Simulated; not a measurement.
# AsH₂+ (triplet): correlated methods under varied settings at angle H2–As1–H3 = 107.6°

Aim: run AsH₂+ (triplet) at one geometry under a spread of methods and options, and see what each costs and gives.

Computed with an electronic-structure code, Gaussian basis. Level: the settings change from run to run.

6 further runs of the same task are left out: 5 that didn't finish, 1 set aside as unsound or not needed.

## Step 1: The system

The geometry derives from a PBE0/def2-TZVP stationary point (not a proven minimum). One angle is set to the value named; bond lengths are kept. No spin-orbit coupling is included. The filled d shell of As may be among the frozen orbitals whatever the setting's name suggests; the logs give the count.

3 atoms, charge 1, spin multiplicity 3.

Atoms are counted from 1 here; the program's logs count them from 0.

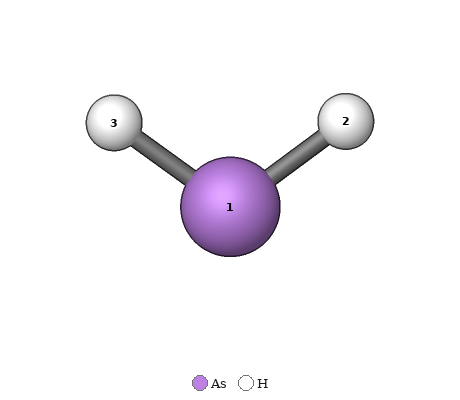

The structure; arsenic purple, hydrogen white; atoms are numbered from 1 in the order of the file.

Coordinates:

```xyz
3
AsH2
As    0.00000   -0.02339    0.00000
H     0.00000    0.86925   -1.21963
H     0.00000    0.86925    1.21963
```

## Step 2: MRCISD+Q(relaxed)(4,3)/cc-pVDZ

The input, in.yaml:

```yaml
crystal:
  periodic: [false, false, false]
  atoms:
    - {symbol: As, position_ang: [0.000000, -0.023388, 0.000000]}
    - {symbol: H, position_ang: [0.000000, 0.869246, -1.219630]}
    - {symbol: H, position_ang: [0.000000, 0.869246, 1.219630]}
basis:
  gaussian: {orbitals: cc-pVDZ}
total_charge: 1
magnetization: {spin_polarized: false, initial_magnetization: 2}
correlation: {method: fic_mrcisd_q_relaxed, electrons: valence, active_space: {window: {electrons: 4, orbitals: 3}, states: [{multiplicity: 3, weights: [1, 0.5, 0.5]}]}}
```

Run with:

```console
dft run in.yaml --threads 1 --pin off --events-out ev --progress --plain --max-ram 2393MiB
```

Output:

```text
Functional definition: HF
  name "HF"
  cite "Fock, Z. Phys. 61, 126 (1930) doi:10.1007/BF01340294"
  parent pbe
  exchange = exact_x
  correlation = 0
708 factors; integrals over basis functions are off by at most 9.1e-8 eV
mean field evaluation 1: about -60816.0441 eV, gradient 7.3e0 eV
mean field evaluation 2: about -60816.0546 eV, gradient 7.3e0 eV
mean field evaluation 4: about -60816.4695 eV, gradient 5.4e-1 eV
mean field evaluation 8: about -60816.4748 eV, gradient 4.8e-4 eV
mean field -60816.47479196 eV, -2234.9642257172 hartree, gradient 3.2e-6 eV, S^2 2.000000; 0 other end points of the search recorded, 0 dependent functions left out
reference -60816.47479196 eV, -2234.9642257172 hartree; 18, 16 occupied and 19, 21 virtual orbitals, 708 factors
state -60816.29863680 eV, -2234.9577521346 hartree
state -60812.08791907 eV, -2234.8030111122 hartree
state -60809.97435566 eV, -2234.7253390896 hartree
contracted CI cycle   1: correlation 0.00000000 eV, 0.0000000000 hartree, residual 1.43e1 eV
contracted CI cycle   2: correlation -3.04437308 eV, -0.1118786471 hartree, residual 2.80e0 eV
contracted CI cycle   3: correlation -3.16149648 eV, -0.1161828526 hartree, residual 7.91e-1 eV
contracted CI cycle   4: correlation -3.17169039 eV, -0.1165574718 hartree, residual 2.07e-1 eV
contracted CI cycle   5: correlation -3.17242545 eV, -0.1165844851 hartree, residual 5.14e-2 eV
contracted CI cycle   6: correlation -3.17247344 eV, -0.1165862487 hartree, residual 1.29e-2 eV
contracted CI cycle   7: correlation -3.17247674 eV, -0.1165863698 hartree, residual 3.73e-3 eV
contracted CI cycle   8: correlation -3.17247702 eV, -0.1165863801 hartree, residual 1.23e-3 eV
state -60816.29863680 eV, -2234.9577521346 hartree; corrected -60819.68334997 eV, -2235.0821380492 hartree
contracted CI cycle   1: correlation 0.00000000 eV, 0.0000000000 hartree, residual 1.44e1 eV
contracted CI cycle   2: correlation -3.52965592 eV, -0.1297124625 hartree, residual 2.65e0 eV
contracted CI cycle   3: correlation -3.66544180 eV, -0.1347025015 hartree, residual 8.11e-1 eV
contracted CI cycle   4: correlation -3.67850123 eV, -0.1351824268 hartree, residual 2.81e-1 eV
contracted CI cycle   5: correlation -3.68000423 eV, -0.1352376609 hartree, residual 7.88e-2 eV
contracted CI cycle   6: correlation -3.68012331 eV, -0.1352420370 hartree, residual 2.08e-2 eV
contracted CI cycle   7: correlation -3.68013244 eV, -0.1352423727 hartree, residual 6.31e-3 eV
contracted CI cycle   8: correlation -3.68013344 eV, -0.1352424096 hartree, residual 2.45e-3 eV
contracted CI cycle   9: correlation -3.68013357 eV, -0.1352424141 hartree, residual 8.02e-4 eV
state -60812.08791907 eV, -2234.8030111122 hartree; corrected -60816.12803768 eV, -2234.9514827325 hartree
contracted CI cycle   1: correlation 0.00000000 eV, 0.0000000000 hartree, residual 1.40e1 eV
contracted CI cycle   2: correlation -3.31618649 eV, -0.1218676057 hartree, residual 2.59e0 eV
contracted CI cycle   3: correlation -3.44026863 eV, -0.1264275402 hartree, residual 7.23e-1 eV
contracted CI cycle   4: correlation -3.45167009 eV, -0.1268465364 hartree, residual 2.80e-1 eV
contracted CI cycle   5: correlation -3.45414273 eV, -0.1269374041 hartree, residual 1.51e-1 eV
contracted CI cycle   6: correlation -3.45485876 eV, -0.1269637178 hartree, residual 6.50e-2 eV
contracted CI cycle   7: correlation -3.45496635 eV, -0.1269676713 hartree, residual 2.45e-2 eV
contracted CI cycle   8: correlation -3.45498112 eV, -0.1269682144 hartree, residual 9.11e-3 eV
contracted CI cycle   9: correlation -3.45498305 eV, -0.1269682851 hartree, residual 3.31e-3 eV
contracted CI cycle  10: correlation -3.45498330 eV, -0.1269682943 hartree, residual 1.10e-3 eV
state -60809.97435566 eV, -2234.7253390896 hartree; corrected -60813.74932562 eV, -2234.8640666768 hartree
Total energy: -60817.31101581 eV, -2234.9949563769 hartree
```

Run time: 1.2 s. Hardware: 1 thread of Arm Neoverse V2, shared host.

From the report: 2 determinants; active occupations (of the averaged states) 1.50, 1.25, 1.25.

## Step 3: BCCD(T) on ROHF/cc-pVDZ

in.yaml: that of step 2 with these lines changed.

```diff
@@ -10,2 +10,4 @@
 magnetization: {spin_polarized: false, initial_magnetization: 2}
-correlation: {method: fic_mrcisd_q_relaxed, electrons: valence, active_space: {window: {electrons: 4, orbitals: 3}, states: [{multiplicity: 3, weights: [1, 0.5, 0.5]}]}}
+correlation: {method: bccd_t, electrons: outside_noble_gas}
+accuracy: high
+output: {forces: true}
```

The command is unchanged.

Output:

```text
Functional definition: HF
  name "HF"
  cite "Fock, Z. Phys. 61, 126 (1930) doi:10.1007/BF01340294"
  parent pbe
  exchange = exact_x
  correlation = 0
720 factors; integrals over basis functions are off by at most 4.5e-9 eV
mean field evaluation 1: about -60816.0478 eV, gradient 7.3e0 eV
mean field evaluation 2: about -60816.0538 eV, gradient 7.3e0 eV
mean field evaluation 4: about -60816.4713 eV, gradient 5.4e-1 eV
mean field evaluation 8: about -60816.4748 eV, gradient 4.5e-4 eV
mean field evaluation 16: about -60816.4661 eV, gradient 1.5e-1 eV
mean field -60816.47479210 eV, -2234.9642257223 hartree, gradient 2.7e-8 eV, S^2 2.000000; 0 other end points of the search recorded, 0 dependent functions left out
14 core orbitals not correlated: weight in the atoms' cores, before any rotation towards them, 1.000 or more for the frozen orbitals, at most 0.000 for the correlated occupied ones
reference -60816.47479210 eV, -2234.9642257223 hartree; 4, 2 occupied and 19, 21 virtual orbitals, 720 factors
second order -2.04319685 eV of doubles, -0.04012169 eV of singles
cycle   1  -2.50317056 eV  change   -4.2e-1 eV  update   4.9e-2
cycle   2  -2.65773237 eV  change   -1.5e-1 eV  update   2.0e-2
cycle   3  -2.66493582 eV  change   -7.2e-3 eV  update   6.4e-3
cycle   4  -2.66496767 eV  change   -3.2e-5 eV  update   1.9e-3
cycle   5  -2.66438557 eV  change    5.8e-4 eV  update   6.0e-4
cycle   6  -2.66444755 eV  change   -6.2e-5 eV  update   1.9e-4
cycle   7  -2.66453428 eV  change   -8.7e-5 eV  update   6.2e-5
cycle   8  -2.66450091 eV  change    3.3e-5 eV  update   1.9e-5
cycle   9  -2.66450466 eV  change   -3.7e-6 eV  update   6.2e-6
cycle  10  -2.66450443 eV  change    2.4e-7 eV  update   1.7e-6
cycle  11  -2.66450430 eV  change    1.3e-7 eV  update   5.7e-7
cycle  12  -2.66450393 eV  change    3.7e-7 eV  update   2.2e-7
cycle  13  -2.66450409 eV  change   -1.6e-7 eV  update   7.6e-8
cycle  14  -2.66450407 eV  change    2.2e-8 eV  update   2.5e-8
cycle  15  -2.66450408 eV  change   -9.4e-9 eV  update   1.3e-8
cycle  16  -2.66450415 eV  change   -6.4e-8 eV  update   4.7e-8
cycle  17  -2.66450417 eV  change   -2.0e-8 eV  update   1.6e-8
cycle  18  -2.66450417 eV  change  -5.0e-10 eV  update   4.2e-9
cycle  19  -2.66450417 eV  change   9.0e-10 eV  update   1.3e-9
cycle  20  -2.66450417 eV  change   4.4e-10 eV  update  4.0e-10
perturbative correction -0.05582922 eV, -0.0020516859 hartree
the calculation of the forces begins
Total energy: -60819.19512548 eV, -2235.0641961302 hartree
Atom 0 at     0.000000    -0.023388     0.000000 Å, force     0.000000     0.774041     0.000000 eV/Å
Atom 1 at     0.000000     0.869246    -1.219630 Å, force    -0.000000    -0.387021    -0.418045 eV/Å
Atom 2 at     0.000000     0.869246     1.219630 Å, force    -0.000000    -0.387021     0.418045 eV/Å
Dipole moment:     0.000000     0.130699    -0.000000 e Å
```

It took 2.1 s on 1 thread of Arm Neoverse V2, shared host.

From the report: correlation -2.7203 eV; largest double amplitude 0.05.

## Step 4: CCSD(T) on UHF/cc-pVDZ

in.yaml: that of step 3 with these lines changed.

```diff
@@ -9,4 +9,4 @@
 total_charge: 1
-magnetization: {spin_polarized: false, initial_magnetization: 2}
-correlation: {method: bccd_t, electrons: outside_noble_gas}
+magnetization: {spin_polarized: true, initial_magnetization: 2}
+correlation: {method: ccsd_t, electrons: valence}
 accuracy: high
```

The command is unchanged.

Output:

```text
Functional definition: HF
  name "HF"
  cite "Fock, Z. Phys. 61, 126 (1930) doi:10.1007/BF01340294"
  parent pbe
  exchange = exact_x
  correlation = 0
720 factors; integrals over basis functions are off by at most 4.5e-9 eV
mean field evaluation 1: about -60816.0888 eV, gradient 6.5e0 eV
mean field evaluation 2: about -60816.0957 eV, gradient 6.5e0 eV
mean field evaluation 4: about -60816.5378 eV, gradient 6.1e-1 eV
mean field evaluation 8: about -60816.5450 eV, gradient 7.2e-3 eV
mean field evaluation 16: about -60816.5352 eV, gradient 2.3e-1 eV
mean field -60816.54496858 eV, -2234.9668046607 hartree, gradient 9.9e-8 eV, S^2 2.004912; 0 other end points of the search recorded, 0 dependent functions left out
9 core orbitals not correlated: weight in the atoms' cores, before any rotation towards them, 1.000 or more for the frozen orbitals, at most 0.000 for the correlated occupied ones
reference -60816.54496858 eV, -2234.9668046607 hartree; 9, 7 occupied and 19, 21 virtual orbitals, 720 factors
second order -2.46823746 eV of doubles, -0.00000000 eV of singles
cycle   1  -2.85696797 eV  change   -3.9e-1 eV  update   5.0e-2
cycle   2  -3.02667358 eV  change   -1.7e-1 eV  update   2.0e-2
cycle   3  -3.03740916 eV  change   -1.1e-2 eV  update   6.2e-3
cycle   4  -3.03886261 eV  change   -1.5e-3 eV  update   2.3e-3
cycle   5  -3.03880810 eV  change    5.5e-5 eV  update   8.0e-4
cycle   6  -3.03883930 eV  change   -3.1e-5 eV  update   1.7e-4
cycle   7  -3.03889942 eV  change   -6.0e-5 eV  update   4.1e-5
cycle   8  -3.03889428 eV  change    5.1e-6 eV  update   1.4e-5
cycle   9  -3.03888955 eV  change    4.7e-6 eV  update   6.0e-6
cycle  10  -3.03889145 eV  change   -1.9e-6 eV  update   2.0e-6
cycle  11  -3.03889137 eV  change    7.5e-8 eV  update   5.6e-7
cycle  12  -3.03889116 eV  change    2.1e-7 eV  update   1.8e-7
cycle  13  -3.03889104 eV  change    1.2e-7 eV  update   6.3e-8
cycle  14  -3.03889108 eV  change   -3.7e-8 eV  update   2.4e-8
cycle  15  -3.03889109 eV  change   -1.1e-8 eV  update   1.4e-8
cycle  16  -3.03889090 eV  change    1.8e-7 eV  update   5.9e-8
cycle  17  -3.03889086 eV  change    4.1e-8 eV  update   2.0e-8
cycle  18  -3.03889086 eV  change    2.3e-9 eV  update   5.5e-9
cycle  19  -3.03889086 eV  change  -4.0e-10 eV  update   1.6e-9
perturbative correction -0.07256954 eV, -0.0026668815 hartree
the calculation of the forces begins
Total energy: -60819.65642899 eV, -2235.0811487215 hartree
Atom 0 at     0.000000    -0.023388     0.000000 Å, force     0.000000     0.856178    -0.000000 eV/Å
Atom 1 at     0.000000     0.869246    -1.219630 Å, force    -0.000000    -0.428089    -0.369306 eV/Å
Atom 2 at     0.000000     0.869246     1.219630 Å, force    -0.000000    -0.428089     0.369306 eV/Å
Dipole moment:     0.000000     0.134230     0.000000 e Å
```

Wall time 3.4 s (1 thread of Arm Neoverse V2, shared host).

From the report: ⟨S²⟩ of the determinant 2.005 (pure triplet: 2.00); correlation -3.1115 eV; T1 0.009; largest double amplitude 0.05.

## Step 5: CCSD on ROHF/def2-SVP

in.yaml: that of step 4 with these lines changed.

```diff
@@ -7,6 +7,6 @@
 basis:
-  gaussian: {orbitals: cc-pVDZ}
+  gaussian: {orbitals: def2-SVP}
 total_charge: 1
-magnetization: {spin_polarized: true, initial_magnetization: 2}
-correlation: {method: ccsd_t, electrons: valence}
+magnetization: {spin_polarized: false, initial_magnetization: 2}
+correlation: {method: ccsd, electrons: valence}
 accuracy: high
```

Same command.

Output:

```text
Functional definition: HF
  name "HF"
  cite "Fock, Z. Phys. 61, 126 (1930) doi:10.1007/BF01340294"
  parent pbe
  exchange = exact_x
  correlation = 0
733 factors; integrals over basis functions are off by at most 4.7e-9 eV
mean field evaluation 1: about -60809.2721 eV, gradient 8.2e0 eV
mean field evaluation 2: about -60809.2843 eV, gradient 8.2e0 eV
mean field evaluation 4: about -60809.7007 eV, gradient 1.0e0 eV
mean field evaluation 8: about -60809.7117 eV, gradient 1.2e-3 eV
mean field evaluation 16: about -60809.7007 eV, gradient 1.0e0 eV
mean field -60809.71166505 eV, -2234.7156853878 hartree, gradient 2.0e-8 eV, S^2 2.000000; 0 other end points of the search recorded, 0 dependent functions left out
9 core orbitals not correlated: weight in the atoms' cores, before any rotation towards them, 1.000 or more for the frozen orbitals, at most 0.000 for the correlated occupied ones
reference -60809.71166505 eV, -2234.7156853878 hartree; 9, 7 occupied and 24, 26 virtual orbitals, 733 factors
second order -5.40034258 eV of doubles, -0.05022426 eV of singles
cycle   1  -5.53519400 eV  change   -8.4e-2 eV  update   5.6e-2
cycle   2  -5.75507703 eV  change   -2.2e-1 eV  update   2.1e-2
cycle   3  -5.77400371 eV  change   -1.9e-2 eV  update   9.0e-3
cycle   4  -5.77578494 eV  change   -1.8e-3 eV  update   3.2e-3
cycle   5  -5.77663969 eV  change   -8.5e-4 eV  update   9.5e-4
cycle   6  -5.77630617 eV  change    3.3e-4 eV  update   2.7e-4
cycle   7  -5.77640920 eV  change   -1.0e-4 eV  update   7.4e-5
cycle   8  -5.77643022 eV  change   -2.1e-5 eV  update   2.2e-5
cycle   9  -5.77642338 eV  change    6.8e-6 eV  update   8.4e-6
cycle  10  -5.77642451 eV  change   -1.1e-6 eV  update   3.5e-6
cycle  11  -5.77642330 eV  change    1.2e-6 eV  update   1.2e-6
cycle  12  -5.77642334 eV  change   -3.5e-8 eV  update   2.8e-7
cycle  13  -5.77642318 eV  change    1.6e-7 eV  update   8.9e-8
cycle  14  -5.77642324 eV  change   -6.5e-8 eV  update   3.7e-8
cycle  15  -5.77642324 eV  change  -5.0e-10 eV  update   1.4e-8
cycle  16  -5.77642318 eV  change    6.9e-8 eV  update   4.8e-8
cycle  17  -5.77642316 eV  change    1.7e-8 eV  update   1.6e-8
cycle  18  -5.77642316 eV  change  -1.8e-10 eV  update   4.7e-9
cycle  19  -5.77642316 eV  change   1.5e-10 eV  update   1.8e-9
the calculation of the forces begins
mean field evaluation 32: about -60809.7117 eV, gradient 2.0e-8 eV
Total energy: -60815.48808821 eV, -2234.9279650234 hartree
Atom 0 at     0.000000    -0.023388     0.000000 Å, force    -0.000000     1.038888    -0.000000 eV/Å
Atom 1 at     0.000000     0.869246    -1.219630 Å, force     0.000000    -0.519444    -0.243520 eV/Å
Atom 2 at     0.000000     0.869246     1.219630 Å, force     0.000000    -0.519444     0.243520 eV/Å
Dipole moment:     0.000000     0.137197    -0.000000 e Å
```

Wall time 3.6 s (1 thread of Arm Neoverse V2, shared host).

From the report: correlation -5.7764 eV; T1 0.012; largest double amplitude 0.05.

## Step 6: CCSDT(Q) on ROHF/cc-pVDZ

in.yaml: that of step 5 with these lines changed.

```diff
@@ -7,7 +7,6 @@
 basis:
-  gaussian: {orbitals: def2-SVP}
+  gaussian: {orbitals: cc-pVDZ}
 total_charge: 1
 magnetization: {spin_polarized: false, initial_magnetization: 2}
-correlation: {method: ccsd, electrons: valence}
-accuracy: high
+correlation: {method: ccsdt_q, electrons: outside_noble_gas, diis_vectors: 12}
 output: {forces: true}
```

Same command.

Output:

```text
Functional definition: HF
  name "HF"
  cite "Fock, Z. Phys. 61, 126 (1930) doi:10.1007/BF01340294"
  parent pbe
  exchange = exact_x
  correlation = 0
708 factors; integrals over basis functions are off by at most 9.1e-8 eV
mean field evaluation 1: about -60816.0441 eV, gradient 7.3e0 eV
mean field evaluation 2: about -60816.0546 eV, gradient 7.3e0 eV
mean field evaluation 4: about -60816.4695 eV, gradient 5.4e-1 eV
mean field evaluation 8: about -60816.4748 eV, gradient 4.8e-4 eV
mean field evaluation 16: about -60816.4744 eV, gradient 1.5e-1 eV
mean field -60816.47479196 eV, -2234.9642257172 hartree, gradient 3.2e-6 eV, S^2 2.000000; 0 other end points of the search recorded, 0 dependent functions left out
14 core orbitals not correlated: weight in the atoms' cores, before any rotation towards them, 1.000 or more for the frozen orbitals, at most 0.000 for the correlated occupied ones
reference -60816.47479196 eV, -2234.9642257172 hartree; 4, 2 occupied and 19, 21 virtual orbitals, 708 factors
second order -2.04319688 eV of doubles, -0.04012170 eV of singles
cycle   1  -2.49519708 eV  change   -4.1e-1 eV  update   5.2e-2
cycle   2  -2.71549912 eV  change   -2.2e-1 eV  update   2.3e-2
cycle   3  -2.73282285 eV  change   -1.7e-2 eV  update   7.6e-3
cycle   4  -2.73666556 eV  change   -3.8e-3 eV  update   3.0e-3
cycle   5  -2.73577626 eV  change    8.9e-4 eV  update   1.1e-3
cycle   6  -2.73583344 eV  change   -5.7e-5 eV  update   3.2e-4
cycle   7  -2.73606287 eV  change   -2.3e-4 eV  update   1.1e-4
cycle   8  -2.73604140 eV  change    2.1e-5 eV  update   3.5e-5
cycle   9  -2.73601866 eV  change    2.3e-5 eV  update   1.3e-5
cycle  10  -2.73602333 eV  change   -4.7e-6 eV  update   4.8e-6
cycle  11  -2.73602509 eV  change   -1.8e-6 eV  update   1.5e-6
cycle  12  -2.73602454 eV  change    5.6e-7 eV  update   5.2e-7
perturbative correction -0.00098350 eV, -0.0000361430 hartree
the calculation of the forces begins
Total energy: -60819.21179999 eV, -2235.0648089073 hartree
Atom 0 at     0.000000    -0.023388     0.000000 Å, force    -0.000000     0.754396     0.000000 eV/Å
Atom 1 at     0.000000     0.869246    -1.219630 Å, force     0.000000    -0.377198    -0.429855 eV/Å
Atom 2 at     0.000000     0.869246     1.219630 Å, force     0.000000    -0.377198     0.429855 eV/Å
Dipole moment:     0.000000     0.130975     0.000000 e Å
```

Run time: 9 s. Hardware: 1 thread of Arm Neoverse V2, shared host.

From the report: correlation -2.7370 eV; T1 0.018; largest double amplitude 0.05.

## Step 7: BCCD(T)/6-31G*

in.yaml: that of step 6 with these lines changed.

```diff
@@ -7,6 +7,8 @@
 basis:
-  gaussian: {orbitals: cc-pVDZ}
+  gaussian: {orbitals: "6-31G*"}
 total_charge: 1
 magnetization: {spin_polarized: false, initial_magnetization: 2}
-correlation: {method: ccsdt_q, electrons: outside_noble_gas, diis_vectors: 12}
+hamiltonian: {xc: {name: PBE0}}
+correlation: {method: bccd_t, electrons: valence}
+scf: {lower_state_search: off}
 output: {forces: true}
```

The command is unchanged.

Output:

```text
Functional definition: PBE0
  name "PBE0"
  cite "Adamo & Barone, J. Chem. Phys. 110, 6158 (1999) doi:10.1063/1.478522"
  cite "Perdew, Burke & Ernzerhof, Phys. Rev. Lett. 77, 3865 (1996) doi:10.1103/PhysRevLett.77.3865"
  parent pbe
  parameter a = 0.25
  parameter kappa = 0.804
  parameter beta = 0.06672455060314922
  exchange = (1 - a)*pbe_x(kappa = kappa, mu = beta*pi^2/3) + a*exact_x
  correlation = pbe_c(beta = beta)
these checks for a lower state are left out or cut short: starts, cluster_reference, orbital_swaps, neighbouring_geometries, increment
395 factors; integrals over basis functions are off by at most 5.6e-4 eV
mean field evaluation 1: about -60846.7933 eV, gradient 8.5e0 eV
mean field evaluation 2: about -60846.8143 eV, gradient 8.5e0 eV
mean field evaluation 4: about -60847.0708 eV, gradient 1.1e0 eV
mean field evaluation 8: about -60847.0720 eV, gradient 1.2e-2 eV
mean field evaluation 16: about -60847.0720 eV, gradient 1.1e-6 eV
mean field -60847.07201985 eV, -2236.0886531029 hartree, gradient 5.6e-7 eV, S^2 2.000000; 0 other end points of the search recorded, 0 dependent functions left out
9 core orbitals not correlated: weight in the atoms' cores, before any rotation towards them, 1.000 or more for the frozen orbitals, at most 0.000 for the correlated occupied ones
reference -60808.90018704 eV, -2234.6858641209 hartree; 9, 7 occupied and 21, 23 virtual orbitals, 395 factors
second order -6.34238477 eV of doubles, -0.24752301 eV of singles
cycle   1  -6.33377308 eV  change    2.5e-1 eV  update   5.5e-2
cycle   2  -6.55179309 eV  change   -2.2e-1 eV  update   1.9e-2
cycle   3  -6.57924403 eV  change   -2.7e-2 eV  update   8.5e-3
cycle   4  -6.57789510 eV  change    1.3e-3 eV  update   2.6e-3
cycle   5  -6.57944423 eV  change   -1.5e-3 eV  update   9.6e-4
cycle   6  -6.57920772 eV  change    2.4e-4 eV  update   3.3e-4
cycle   7  -6.57911367 eV  change    9.4e-5 eV  update   7.6e-5
cycle   8  -6.57917177 eV  change   -5.8e-5 eV  update   2.8e-5
cycle   9  -6.57916322 eV  change    8.5e-6 eV  update   1.1e-5
cycle  10  -6.57916307 eV  change    1.5e-7 eV  update   3.3e-6
cycle  11  -6.57916255 eV  change    5.2e-7 eV  update   9.1e-7
perturbative correction -0.11203914 eV, -0.0041173625 hartree
the calculation of the forces begins
Total energy: -60815.59138873 eV, -2234.9317612475 hartree
Atom 0 at     0.000000    -0.023388     0.000000 Å, force    -0.000000     0.581801     0.000000 eV/Å
Atom 1 at     0.000000     0.869246    -1.219630 Å, force    -0.000000    -0.290901    -0.552321 eV/Å
Atom 2 at     0.000000     0.869246     1.219630 Å, force     0.000000    -0.290901     0.552321 eV/Å
Dipole moment:    -0.000000     0.150475    -0.000000 e Å
Checks for a lower state left out: starts, cluster_reference, orbital_swaps, neighbouring_geometries, increment
```

Run time: 3.4 s. Hardware: 1 thread of Arm Neoverse V2, shared host.

From the report: correlation -6.6912 eV; largest double amplitude 0.05.

[end of part 1 of 2]
